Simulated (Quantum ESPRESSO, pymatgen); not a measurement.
# Which functional gets the lattice constants of OsSb₂ right?

OsSb₂ in the orthorhombic space group Pnnm, a = 5.938 Å, b = 6.696 Å and c = 3.204 Å, as measured (doi:10.1021/ic501733z). The cell and the atoms were relaxed at zero pressure with four functionals in Quantum ESPRESSO.

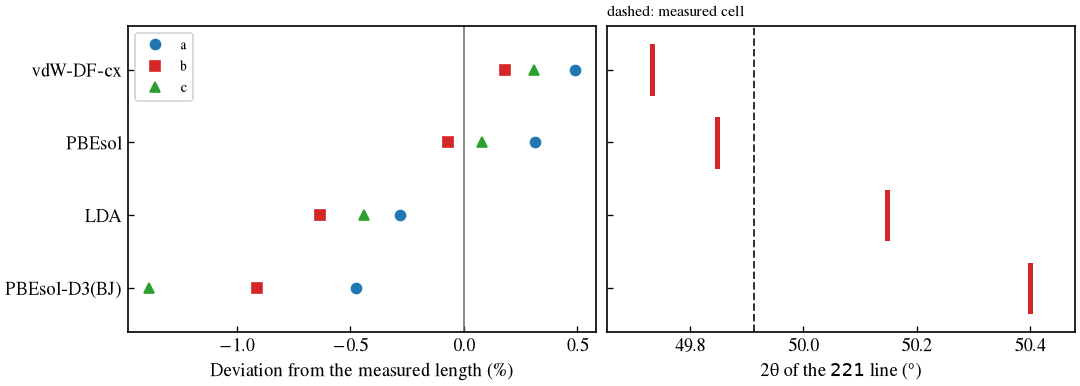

PBEsol comes closest to the measured volume (+0.3 %); PBEsol-D3(BJ) gives the smallest cell (−2.8 %) and vdW-DF-cx the largest (+1.0 %). The dispersion correction in PBEsol-D3(BJ) makes the cell's volume 3.1 % smaller than with PBEsol alone, most of all along c. In a powder pattern that matters: with Cu Kα₁ radiation (1.5406 Å) the (221) line stands at 49.91° for the measured cell and between 49.73° and 50.40° for the computed ones. The computed cells leave out thermal expansion and zero-point motion, which usually make a real cell slightly larger; it was measured at 298 K.

```
   functional  a (Å)  b (Å)  c (Å)  volume (%)
     measured  5.938  6.696  3.204            
PBEsol-D3(BJ)  5.910  6.635  3.160        −2.8
          LDA  5.921  6.654  3.190        −1.3
       PBEsol  5.957  6.691  3.207        +0.3
    vdW-DF-cx  5.967  6.708  3.214        +1.0
```

Measured cost of the runs behind these results (Sb2Os), on shared hosts:

| program | run | level | atoms | k-mesh | cutoff | hardware | wall time |
| --- | --- | --- | --- | --- | --- | --- | --- |
| pymatgen | X-ray powder pattern | – | – | – | – | 8 threads of Arm Neoverse V1 | 1.4 s |
| Quantum ESPRESSO's pw.x | cell relaxation | PBEsol | 6 | 6×5×10 | 544.2 eV | 8 MPI ranks of Arm Neoverse V1 | 4.4 min |
| Quantum ESPRESSO's pw.x | cell relaxation | LDA | 6 | 6×5×10 | 544.2 eV | 8 MPI ranks of Arm Neoverse V1 | 4.9 min |
| Quantum ESPRESSO's pw.x | cell relaxation | PBEsol-D3(BJ) | 6 | 6×5×10 | 544.2 eV | 8 MPI ranks of Arm Neoverse V1 | 5.8 min |
| Quantum ESPRESSO's pw.x | cell relaxation | vdW-DF-cx | 6 | 6×5×10 | 544.2 eV | 8 MPI ranks of Arm Neoverse V1 | 5.3 min |

[This study's Quantum ESPRESSO runs used version 7.5.]
